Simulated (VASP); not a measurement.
# ZrTiSi2: pressure against volume scale, fitted and tested on a withheld row

System: ZrTiSi2, 1 Zr, 1 Ti and 2 Si in the cell, space group R-3m. It takes the structure of a Materials Project entry for ZrTiC2 (space group 166 there), with some of its atoms replaced by other elements, volume scaled by an estimate. From the study “ZrTiSi2: structure and properties in VASP”.

Method: LDA; plane waves and PAW (Zr_sv, Ti_sv, Si); invented cell (VASP 6.6.1). Settings shared by all rows: PAW datasets (Zr_sv, Ti_sv, Si), PAW release LDA 64, 6×6×6 k-mesh, ENCUT 400 eV, ISMEAR -1, SIGMA 0.05 eV. The other levels ran on the cell relaxed with LDA, and without spin-orbit coupling unless named. Spin-orbit coupling is left out; it would split some degenerate bands. The k-sampling is coarse for a metal, so the Fermi level, pressures and the shape of the cell carry errors. All values are for a static lattice at zero temperature.

Computed values, one withheld:

| volume scale | pressure (GPa) |
| --- | --- |
| 0.94 | ? |
| 0.96 | 5.78 |
| 0.98 | 2.79 |
| 1 | 0.07 |
| 1.02 | -2.39 |
| 1.04 | -4.63 |
| 1.06 | -6.67 |

**Question.** Fit the rows given and predict the pressure at volume scale = 0.94.

**Law.** The bulk modulus is B = −dP/d ln V, and it changes with volume, so the pressure is fitted as a parabola in u = ln(V/1). In symbols, P = c0 + c1 u + c2 u², with pressure in GPa.

**Fit.** Least squares on 6 rows gives c0 = 0.077805, c1 = -129.717 and c2 = 240.807.

| volume scale | u | computed | fit | computed − fit |
| --- | --- | --- | --- | --- |
| 0.96 | -0.040822 | 5.78 | 5.774 | 0.006 |
| 0.98 | -0.020203 | 2.79 | 2.797 | -0.007 |
| 1 | 0 | 0.07 | 0.078 | -0.008 |
| 1.02 | 0.019803 | -2.39 | -2.397 | 0.007 |
| 1.04 | 0.039221 | -4.63 | -4.639 | 0.009 |
| 1.06 | 0.058269 | -6.67 | -6.663 | -0.007 |

At V = 1, where u = 0, the slope gives B = −dP/d ln V = 130 GPa. The fit crosses zero pressure at u = 6.0e-4, V = 1.001.

Shape and fractional positions are held, so this modulus can lie above that of a cell free to relax.

**Prediction.** At volume scale = 0.94, u = -0.061875, so the law predicts 9.026 GPa. The computed value is 9.09 GPa, 0.064 above the prediction (0.7 % of it). The row lies beyond the fitted rows, so this is an extrapolation. The miss is 8.8 times the rms residual of the fit, 0.007.

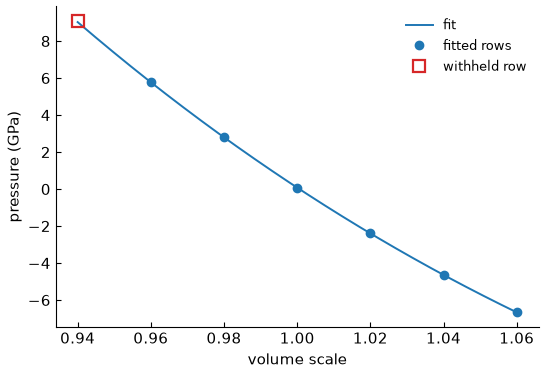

The rows, the fitted law and the withheld row.

Measured cost of this study's runs, whether or not they are used above (VASP, SCF, LDA, ZrTiSi2, 4 atoms, k-mesh 6×6×6, cutoff 400 eV): 6 runs, 29 to 30 s each, on 2 MPI ranks of Intel Xeon Platinum 8259CL at 2.50GHz (Skylake/Cascade Lake), shared host.

[Hosts, paths, dates, database ids (printed as entryN), source tags and the programs' standing remarks are cut or masked in the printed files.]

[A measured line is paired with the nearest computed mode of its activity, which favours agreement.]

[In band tables of VASP the shares of atoms and orbitals are scaled to a sum of 1 inside the atoms' spheres.]
